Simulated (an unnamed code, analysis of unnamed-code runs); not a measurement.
**In_Li in Li2O (Fm-3m), charge +1**

One charge state (+1) of a substitutional impurity in Li2O (Fm-3m), run in a cell of 96 host atoms with 1 Li taken out and 1 In put in.

Calculated with the unnamed code; plane-wave PAW DFT, LDA; relaxation and single points of a defect supercell at fixed charge in a uniform background.

### 1. Starting point

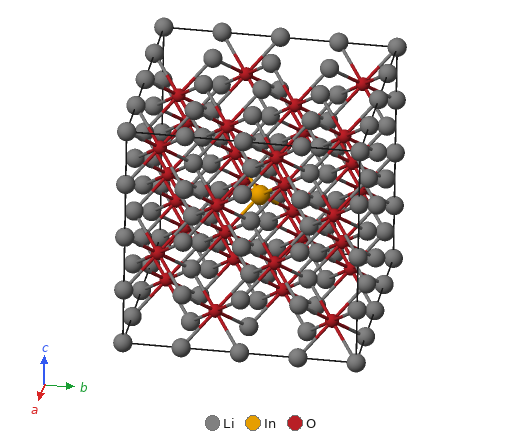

Start, viewed slightly off an axis; lithium grey, indium orange, oxygen red. Bonds to atoms that aren't drawn are left out. Some periodic images of atoms are drawn too.

The cell holds 96 atoms: 63 Li, 1 In and 32 O. Cell: a = 8.988 Å, b = 8.988 Å, c = 8.988 Å, α = 90.0°, β = 90.0°, γ = 90.0°. It derives from Li2O (space group Fm-3m). Nearest the centre at fractional (0.375, 0.375, 0.375): In4 at 0.00 Å, O24 at 1.95 Å, O58 at 1.95 Å, O35 at 1.95 Å, O93 at 1.95 Å, Li20 at 2.25 Å, Li31 at 2.25 Å, Li54 at 2.25 Å. The cell carries charge +1.

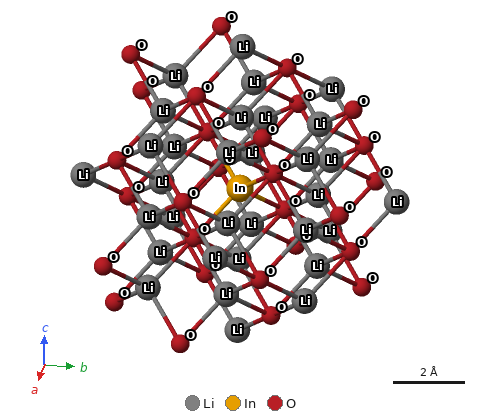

The atoms within 5 Å of the centre.

The host's dielectric constants go in as inputs: 2.93 for the electrons alone, 6.74 with the ions, computed on the host (DFPT, PBEsol, on the LDA cell), and a cell off the functional's own equilibrium shifts the ionic part.

The cell's shortest repeat is 9.0 Å.

The run is spin-polarised, with the moment locked to 1 μB.

### 2. Relaxing the atoms, LDA

Each atom starts 0.05 Å or so off its site in a random direction: a symmetric start keeps its symmetry, and would miss off-centre moves and Jahn–Teller distortions. Forces are taken at the zone centre alone. The cell holds 1 electron fewer than the neutral one, with a uniform background that keeps it neutral on the whole. The electron count is odd, so at least one spin is unpaired; this run locks the moment at 1 μB.

File qp1_M1.relax_smeared/input.yaml:

```yaml
crystal:
  lattice:
    - [4.49390788, 0.0, 0.0]
    - [0.0, 4.49390788, 0.0]
    - [0.0, 0.0, 4.49390788]
  atoms:
    - { symbol: Li, position: [0.25, 0.25, 0.75] }
    - { symbol: Li, position: [0.25, 0.75, 0.25] }
    - { symbol: Li, position: [0.75, 0.25, 0.25] }
    - { symbol: Li, position: [0.75, 0.75, 0.75] }
    - { symbol: Li, position: [0.25, 0.25, 0.25] }
    - { symbol: Li, position: [0.25, 0.75, 0.75] }
    - { symbol: Li, position: [0.75, 0.25, 0.75] }
    - { symbol: Li, position: [0.75, 0.75, 0.25] }
    - { symbol: O, position: [0.0, 0.0, 0.0] }
    - { symbol: O, position: [0.0, 0.5, 0.5] }
    - { symbol: O, position: [0.5, 0.0, 0.5] }
    - { symbol: O, position: [0.5, 0.5, 0.0] }
  supercell: [2, 2, 2]
  defects: [{ substitution: { at: 3, symbol: In } }]
total_charge: 1
basis:
  ecutwfc: 420
  xc_grid: 2
hamiltonian:
  xc: lda
kpoints:
  mp_grid: { grid: [1, 1, 1] }
magnetization:
  spin_polarized: true
  initial_magnetization: 1
  spin_locking: { lock_magnetization: hard }
scf:
  occupations: { method: fermi_dirac, width: 0.01 }
  max_iter: 100
output:
  forces: true
  charged_corrections: { epsilon: 2.93, static_epsilon: 6.74 }
relax:
  f_tol: 0.01
  max_steps: 80
  random_displacement: { amplitude: 0.05, seed: 1012 }
checkpoint:
  write: "../qp1_M1.relax_smeared.run"
  compress: false
  write_wavefunctions: true
  write_every: 100000
```

Started as:

```
> dft run input.yaml --threads 4 --pin off --max-ram 14131MiB --backend cpu --events-out ev --progress --plain --runs-dir out
```

Numbers of over 12 decimals in the logs are rounded to 6 here.

The program printed:

```text
[... repeated set-up lines and file paths are left out, and long positions are rounded to six places ...]
Engine: dft, aarch64-unknown-linux-gnu
Pseudopotentials: kind: paw
Pseudopotential: Li, paw, valence charge 3, recommended cutoff 420 eV (normal), Li.paw
Pseudopotential: In, paw, valence charge 13, recommended cutoff 420 eV (normal), In.paw
Pseudopotential: O, paw, valence charge 6, recommended cutoff 420 eV (normal), O.paw
Functional definition: SPW92
  exchange = slater_x
  correlation = pw_c
Crystal: 96 atoms, lattice volume = 726.043 Å³
Basis set: ecut = 420 eV, 14147 PW (Γ), exchange–correlation on 128×128×128 points (8 copies of the dense FFT grid, shifted against one another)
Bands: 293, of which v1, the nominal top of the filled ones, is band 197 counted from 1 (196 counted from 0)
Symmetry: 1 space group operations
k-points: 1
Non-local potential: Li, projectors of the file, l = 0: 3, l = 1: 2, l = 2: 1
Non-local potential: In, projectors of the file, l = 0: 2, l = 1: 2, l = 2: 2, l = 3: 2
Non-local potential: O, projectors of the file, l = 0: 2, l = 1: 2, l = 2: 1
PAW form: soft (Blöchl's): semilocal exchange-correlation on the pseudo side does not see the compensation charge
PAW frozen core: In, regenerated for the run's functional, and the local potential with it (the file was generated under x = pbe(κ = 0.804, μ = 0.219515), c = pbe(β = 0.066725))
PAW frozen core: O, regenerated for the run's functional, and the local potential with it (the file was generated under x = pbe(κ = 0.804, μ = 0.219515), c = pbe(β = 0.066725))
PAW one-centre angular grid: Li, 110 points (default); XC on 64 Gauss nodes
PAW one-centre angular grid: In, 590 points (default); XC on 64 Gauss nodes
PAW one-centre angular grid: O, 110 points (default); XC on 64 Gauss nodes
Initial density: superposition of atomic densities (chi_scale 0.1, normalization cell, long waves kept (reshape's long-wave potential 0.22 eV rms))
Starting moments: Σ|m| = 1 μB on 96 of 96 sites
Initial wavefunctions: pseudopotential atomic-orbital guess
Functional: x = slater, c = lda
SCF iter   1: F=—  HF=-36035.537308 eV  |F-HF|=—  |Δ(HF+E_count)|=         —  Δρ=2.57e-2 (↑2.31e-2 ↓2.57e-2)  dr2=1.34e1  dr2_m=1.11e-1  M=1.000 μB ∫|m|=1.021 μB  β_m=0.30  ethr=3.10e-3  ⟨swp⟩=6.0  Hψ=2614  notcnv=0  defer=90
preconditioner: auto → Resta (q_TF=auto, 2.463 Å⁻¹)  ε∞=3.0  [insulator: Δε(μ)=0.737 eV  Ē_g=16.005 eV  σ=0.010 eV  W_gap=1.00  n_scr=178 (ndim 8)  ℏωp=22.5 eV  f_vac=0.000  D(μ)=0.00/eV (n_scr^D=0)  ε∞_Penn≈3.0]
spin=Collinear: Resta preconditioning applied to the charge; magnetization (m = ρ↑ − ρ↓) channel mixes plain (no charge-response kernel on spin).
SCF iter   2: F=—  HF=-36034.806055 eV  |F-HF|=—  |Δ(HF+E_count)|=   7.31e-1  Δρ=1.90e-2 (↑1.73e-2 ↓1.90e-2)  dr2=7.28e0  dr2_m=5.94e-2  M=1.000 μB ∫|m|=1.024 μB  β_m=0.65  ethr=3.10e-3  ⟨swp⟩=1.5  Hψ=675  notcnv=0  defer=99
SCF iter   3: F=—  HF=-36034.163041 eV  |F-HF|=—  |Δ(HF+E_count)|=   6.43e-1  Δρ=4.48e-3 (↑4.38e-3 ↓4.48e-3)  dr2=5.81e-1  dr2_m=4.99e-4  M=1.000 μB ∫|m|=1.044 μB  β_m=0.60  ethr=1.85e-3  ⟨swp⟩=2.0  Hψ=622  notcnv=0  defer=138
SCF iter   4: F=—  HF=-36034.056391 eV  |F-HF|=—  |Δ(HF+E_count)|=   1.07e-1  Δρ=1.13e-3 (↑1.13e-3 ↓1.11e-3)  dr2=2.97e-2  dr2_m=8.31e-5  M=1.000 μB ∫|m|=1.048 μB  β_m=0.69  ethr=1.48e-4  ⟨swp⟩=2.0  Hψ=756  notcnv=0  defer=180
SCF iter   5: F=—  HF=-36034.066276 eV  |F-HF|=—  |Δ(HF+E_count)|=   9.88e-3  Δρ=4.07e-4 (↑3.93e-4 ↓4.07e-4)  dr2=3.33e-3  dr2_m=1.29e-5  M=1.000 μB ∫|m|=1.048 μB  β_m=0.76  ethr=7.55e-6  ⟨swp⟩=2.0  Hψ=682  notcnv=0  defer=180
SCF iter   6: F=—  HF=-36034.067841 eV  |F-HF|=—  |Δ(HF+E_count)|=   1.57e-3  Δρ=2.67e-4 (↑2.67e-4 ↓2.62e-4)  dr2=1.57e-3  dr2_m=2.64e-6  M=1.000 μB ∫|m|=1.048 μB  β_m=0.63  ethr=8.49e-7  ⟨swp⟩=2.0  Hψ=682  notcnv=0  defer=180
SCF iter   7: F=—  HF=-36034.068630 eV  |F-HF|=—  |Δ(HF+E_count)|=   7.89e-4  Δρ=4.11e-5 (↑4.11e-5 ↓3.97e-5)  dr2=2.66e-5  dr2_m=3.51e-7  M=1.000 μB ∫|m|=1.048 μB  β_m=0.78  ethr=3.98e-7  ⟨swp⟩=2.0  Hψ=670  notcnv=0  defer=180
SCF iter   8: F=—  HF=-36034.068652 eV  |F-HF|=—  |Δ(HF+E_count)|=   2.15e-5  Δρ=1.94e-5 (↑1.94e-5 ↓1.87e-5)  dr2=7.99e-6  dr2_m=7.63e-9  M=1.000 μB ∫|m|=1.048 μB  β_m=0.64  ethr=6.77e-9  ⟨swp⟩=2.0  Hψ=673  notcnv=0  defer=180
SCF iter   9: F=-36034.068650 eV  HF=-36034.068650 eV  |F-HF|=4.86e-8  |Δ(HF+E_count)|=   1.54e-6  Δρ=3.47e-6 (↑3.38e-6 ↓3.47e-6)  dr2=2.34e-7  dr2_m=9.05e-10  M=1.000 μB ∫|m|=1.048 μB  ethr=6.36e-10  ⟨swp⟩=3.5  Hψ=1255  notcnv=0
SCF 1 converged in 9 iterations: F = -36034.068650 eV  dr2 = 2.34e-7
  greatest PAW one-centre occupation: 1.001 electrons in one spin orbital (limit 2), on the Li atom at site 5 (counted from 0), in its partial waves of l = 0
relax step   1: F+E_penalty+E_count = -36034.06865034 eV  Δ(F+E_penalty+E_count) = +0.000e0 eV  max|allowed force component| = 2.811e0 eV/Å  Δτ_max = 0.0000 Å  (9 SCF iters, dr2 threshold 2.50e-6 eV, accepted)
[... the SCF cycles and remarks between the steps are left out from here to the last step ...]
relax step   2: F+E_penalty+E_count = -36036.17130493 eV  Δ(F+E_penalty+E_count) = -2.103e0 eV  max|allowed force component| = 1.722e0 eV/Å  Δτ_max = 0.0846 Å  (7 SCF iters, dr2 threshold 1.00e-4 eV, accepted)
relax step   3: F+E_penalty+E_count = -36037.28304672 eV  Δ(F+E_penalty+E_count) = -1.112e0 eV  max|allowed force component| = 1.915e-1 eV/Å  Δτ_max = 0.1368 Å  (7 SCF iters, dr2 threshold 1.00e-4 eV, accepted)
relax step   4: F+E_penalty+E_count = -36037.31196379 eV  Δ(F+E_penalty+E_count) = -2.892e-2 eV  max|allowed force component| = 1.939e-2 eV/Å  Δτ_max = 0.0340 Å  (6 SCF iters, dr2 threshold 2.29e-6 eV, accepted)
SCF iter   1: F=—  HF=-36037.311428 eV  |F-HF|=—  |Δ(HF+E_count)|=         —  Δρ=1.69e-4 (↑1.58e-4 ↓1.69e-4)  dr2=5.29e-4  dr2_m=3.19e-5  M=1.000 μB ∫|m|=1.060 μB  β_m=0.30  ethr=1.37e-6  ⟨swp⟩=5.0  Hψ=1606  notcnv=0  defer=157
SCF iter   2: F=—  HF=-36037.311375 eV  |F-HF|=—  |Δ(HF+E_count)|=   5.30e-5  Δρ=1.20e-4 (↑1.03e-4 ↓1.20e-4)  dr2=2.29e-4  dr2_m=1.55e-5  M=1.000 μB ∫|m|=1.060 μB  β_m=0.58  ethr=1.35e-7  ⟨swp⟩=2.0  Hψ=684  notcnv=0  defer=159
SCF iter   3: F=—  HF=-36037.311331 eV  |F-HF|=—  |Δ(HF+E_count)|=   4.37e-5  Δρ=3.32e-5 (↑3.32e-5 ↓2.77e-5)  dr2=2.34e-5  dr2_m=5.29e-7  M=1.000 μB ∫|m|=1.060 μB  β_m=0.55  ethr=5.82e-8  ⟨swp⟩=2.0  Hψ=777  notcnv=0  defer=159
SCF iter   4: F=—  HF=-36037.312382 eV  |F-HF|=—  |Δ(HF+E_count)|=   1.05e-3  Δρ=9.92e-6 (↑7.15e-6 ↓9.92e-6)  dr2=1.88e-6  dr2_m=3.71e-8  M=1.000 μB ∫|m|=1.060 μB  β_m=0.61  ethr=5.95e-9  ⟨swp⟩=2.0  Hψ=671  notcnv=0  defer=159
SCF iter   5: F=—  HF=-36037.312382 eV  |F-HF|=—  |Δ(HF+E_count)|=   2.72e-7  Δρ=3.37e-6 (↑3.37e-6 ↓3.08e-6)  dr2=2.37e-7  dr2_m=3.56e-9  M=1.000 μB ∫|m|=1.060 μB  β_m=0.63  ethr=4.78e-10  ⟨swp⟩=2.0  Hψ=656  notcnv=0  defer=159
iter 6 did not close the SCF: its close was put off for a magnetic moment that had not settled (scf_convergence_deferred on its scf_iter line)
SCF iter   6: F=-36037.312382 eV  HF=-36037.312382 eV  |F-HF|=2.41e-8  |Δ(HF+E_count)|=   2.39e-8  Δρ=1.68e-6 (↑1.37e-6 ↓1.68e-6)  dr2=4.88e-8  dr2_m=1.08e-9  M=1.000 μB ∫|m|=1.060 μB  β_m=0.64  ethr=2.54e-11  ⟨swp⟩=3.0  Hψ=1254  notcnv=0
SCF iter   7: F=-36037.312382 eV  HF=-36037.312382 eV  |F-HF|=1.96e-10  |Δ(HF+E_count)|=   3.43e-9  Δρ=3.14e-7 (↑2.69e-7 ↓3.14e-7)  dr2=1.74e-9  dr2_m=6.91e-11  M=1.000 μB ∫|m|=1.060 μB  ethr=1.24e-11  ⟨swp⟩=1.0  Hψ=1265  notcnv=0
SCF 5 converged in 7 iterations: F = -36037.312382 eV  dr2 = 1.74e-9
relax step   5: F+E_penalty+E_count = -36037.31238156 eV  Δ(F+E_penalty+E_count) = -4.178e-4 eV  max|allowed force component| = 7.822e-4 eV/Å  Δτ_max = 0.0078 Å  (7 SCF iters, accepted)
NSCF: frozen V_eff on 1 k-points
the band table was solved once a step of the walk had ended and its energy, with any forces and stress, was formed, with the checks that follow a solve (2522 applications of the Hamiltonian). They found nothing against the state; [...]
SCF converged after 7 iterations
Stability checked in part: among states of this total moment the steps that led to this state did not find it unstable. No probe was made; neither looks for a lower state of another moment (fixed_total_moment; see scf.lower_state_search)
Magnetization: 1.0000 μB (197.0000 up, 196.0000 down)
Absolute magnetization: 1.0382 μB (∫|ρ↑−ρ↓|, with the PAW one-centre terms)
Spin contamination: 0.0007 ħ² per cell (⟨S²⟩ above its minimum at these occupations)
Per-site moments (μB) at R_I (Å): [(0.000608503, 0.787803), (0.000608418, 0.787773), (0.000610092, 0.787597), [... 93 left out ...]
Free energy (F): -36037.312382 eV
Harris-Foulkes:  -36037.312382 eV  (|F-HF|=1.96e-10)
Internal energy: -36037.312382 eV  (E = F + TS)
E sigma→0 (E₀):  -36037.312382 eV
Fermi energy:    6.653706 (↑ 7.324134, ↓ 5.181561) eV
--- Per-component energies (eV) ---
  E_band       = -5197.502947
  E_kinetic    = 7367.306703
  E_local      = -18483.923255  (includes V_loc(G=0)·N_el)
  E_nonlocal   = -90.011756
  E_hartree    = 6142.068947
  E_xc         = -3280.862757
  E_vxc        = -4059.661107  (∫ρ·V_xc dr)
  E_paw        = -9902.662349  (= ΣΔE_a)
  E_vpaw       = -2215.432480  (= ΣTr[D̂ρ^β])
  E_aug_tail   = 0.081172  (compensation charges beyond the density's cutoff)
  E_ewald      = -17792.695111
  E_core_change = 3.386024  (= ΣΔE_core)
  E_smearing   = -0.000000  (= −TS)
  E_closure    = -0.000000  (closes the sum)
  E_deformation_potential = 19.158944  (in the stress; not in F)
  Σ components = -36037.312382   (vs F -36037.312382, Δ=0.00e0)
--- Forces (eV/Å), atoms counted from 1 ---
  atom   1  Li     0.00008632     0.00002104     0.00000666
  atom   2  Li     0.00029248     0.00002677     0.00014524
  [... 1 atom left out ...]
  atom   4  In    -0.00043594     0.00060582     0.00054945
  [... 1 atom left out ...]
  atom   6  Li     0.00012952    -0.00046863    -0.00020938
  atom   7  Li     0.00002591     0.00019423    -0.00029242
  [... 12 atoms left out ...]
  atom  20  Li    -0.00023349    -0.00045318     0.00055061
  [... 3 atoms left out ...]
  atom  24  O      0.00009855    -0.00045605     0.00023408
  [... 6 atoms left out ...]
  atom  31  Li     0.00021702     0.00065677    -0.00002429
  [... 3 atoms left out ...]
  atom  35  O      0.00008187     0.00004756    -0.00016400
  [... 18 atoms left out ...]
  atom  54  Li    -0.00027790     0.00055941     0.00052035
  [... 3 atoms left out ...]
  atom  58  O     -0.00022245    -0.00064715    -0.00060330
  [... 34 atoms left out ...]
  atom  93  O     -0.00000432    -0.00053609    -0.00017894
  [... 3 atoms left out ...]
  max |Σ_I F_I| component: 4.30e-6 eV/Å
--- Charged-cell corrections in eV (Makov–Payne, q = +1.000 e, ε = 6.740) ---
  F (periodic)     = -36037.312382  (uncorrected; the corrections below are reported, never added to it)
  E_corr1          = +0.337219  (monopole, q²α_M/2εL)
  F Makov-Payne    = -36036.975162  (F + E_corr1; no measured alignment; for a localised charge, not one spread in a band: unchecked)
  no potential alignment in this run, which stands beside a crystal: run the host's input off dft write-host-input, and read the two finished runs by dft place-levels (neither reads a slab, a wire or a sheet, whose cell leaves a vacuum)
--- Band table (eV) ---
  k-point 0 ↑: bands = ["-38.5260", "-38.5077", "-38.5077", "-38.4799", [... 285 left out ...] "17.3457", "17.3569", "17.5097", "17.5101"]
  k-point 0 ↓: bands = ["-38.5200", "-38.5016", "-38.5016", "-38.4733", [... 285 left out ...] "17.3625", "17.3626", "17.5156", "17.5160"]
--- Relaxed structure (5 steps of the walk, 5 accepted, 0 SCFs on fresh bases) ---
  F+E_penalty+E_count = -36037.31238156 eV   max|allowed force component| = 7.822e-4 eV/Å
  atoms:
    - { symbol: Li, position: [0.120526, 0.120907, 0.375930] }
    - { symbol: Li, position: [0.120536, 0.376054, 0.120768] }
    [... 1 atom left out ...]
    - { symbol: In, position: [0.374837, 0.375103, 0.374973] }
    [... 1 atom left out ...]
    - { symbol: Li, position: [0.103403, 0.375194, 0.375037] }
    - { symbol: Li, position: [0.374804, 0.103705, 0.375029] }
    [... 12 atoms left out ...]
    - { symbol: Li, position: [0.374827, 0.375259, 0.646399] }
    [... 3 atoms left out ...]
    - { symbol: O, position: [0.238288, 0.238725, 0.511513] }
    [... 6 atoms left out ...]
    - { symbol: Li, position: [0.374749, 0.646521, 0.375060] }
    [... 3 atoms left out ...]
    - { symbol: O, position: [0.238266, 0.511649, 0.238606] }
    [... 18 atoms left out ...]
    - { symbol: Li, position: [0.646231, 0.374995, 0.374894] }
    [... 3 atoms left out ...]
    - { symbol: O, position: [0.511370, 0.238602, 0.238496] }
    [... 34 atoms left out ...]
    - { symbol: O, position: [0.511185, 0.511659, 0.511557] }
    [... 3 atoms left out ...]
```

It took 46 s on 4 threads of Arm Neoverse V2, shared host; peak memory 1.5 GiB; 3 min of CPU time.

The steps of the relaxation:

| step | energy less that of the first step (eV) | largest force component (eV/Å) |
| --- | --- | --- |
| 1 | 0.0000 | 2.8106 |
| 2 | -2.1027 | 1.7222 |
| 3 | -3.2144 | 0.1915 |
| 4 | -3.2433 | 0.0194 |
| 5 | -3.2437 | 0.0008 |

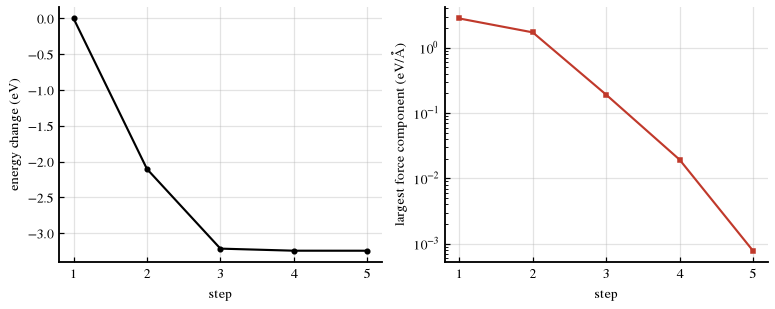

Energy and largest force along the relaxation.

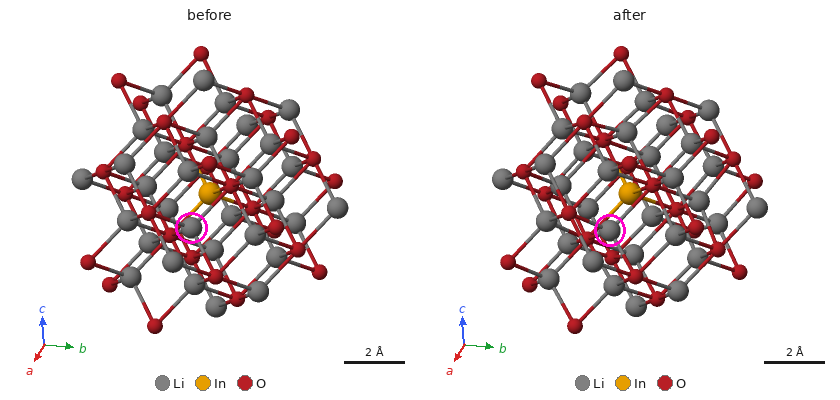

Before and after: the atoms that start within 5 Å of the centre. Li54, which moves most, is ringed if it is among them.

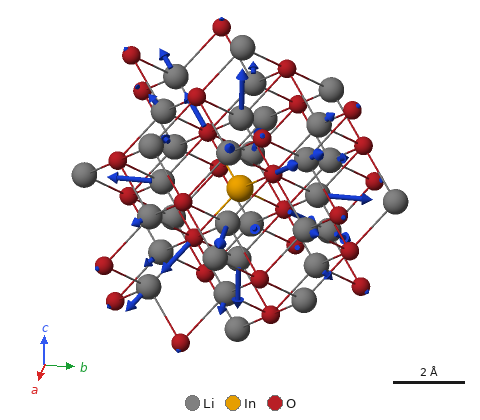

Displacements in the relaxation from the typed sites near the centre, exaggerated, the mean shift taken out; the longest in the cell stands for 0.19 Å.

The atoms that moved most (Å, from the sites as typed, ahead of the random displacement, the mean shift of all atoms taken out):

| atom | dx | dy | dz | length |
| --- | --- | --- | --- | --- |
| Li54 | 0.193 | -0.001 | -0.001 | 0.193 |
| Li8 | 0.001 | -0.001 | -0.193 | 0.193 |
| Li7 | 0.000 | -0.193 | 0.000 | 0.193 |
| Li6 | -0.192 | 0.000 | 0.000 | 0.192 |
| Li31 | 0.000 | 0.192 | 0.000 | 0.192 |
| Li20 | 0.000 | 0.001 | 0.192 | 0.192 |
| O58 | 0.104 | -0.104 | -0.104 | 0.180 |
| O35 | -0.104 | 0.103 | -0.103 | 0.179 |

The largest force component ends at 0.0008 eV/Å, within the tolerance of 0.01 eV/Å. The energy fell by 3.24 eV, counted from the randomly displaced start.

Neighbours of In4 at the end:

| atom | distance (Å) |
| --- | --- |
| O24 | 2.125 |
| O35 | 2.125 |
| O93 | 2.125 |
| O58 | 2.125 |
| Li8 | 2.439 |
| Li54 | 2.439 |
| Li7 | 2.439 |
| Li31 | 2.439 |
| Li20 | 2.440 |
| Li6 | 2.440 |

[end of part 1 of 2]

[Logs are printed without paths, hosts, clocks, repeated set-up lines and the standing remarks that a program may print on its own settings, such as how far it seeks lower states.]

[Hosts, paths, dates, database ids (printed as entryN), source tags and the programs' standing remarks are cut or masked in the printed files.]

[A defect's name tells the site on which it was built; relaxed atoms can leave that site.]

[For some hosts the program warned that the k-mesh of the response run may be too coarse for force constants and the static dielectric constant; such warnings are not shown here.]
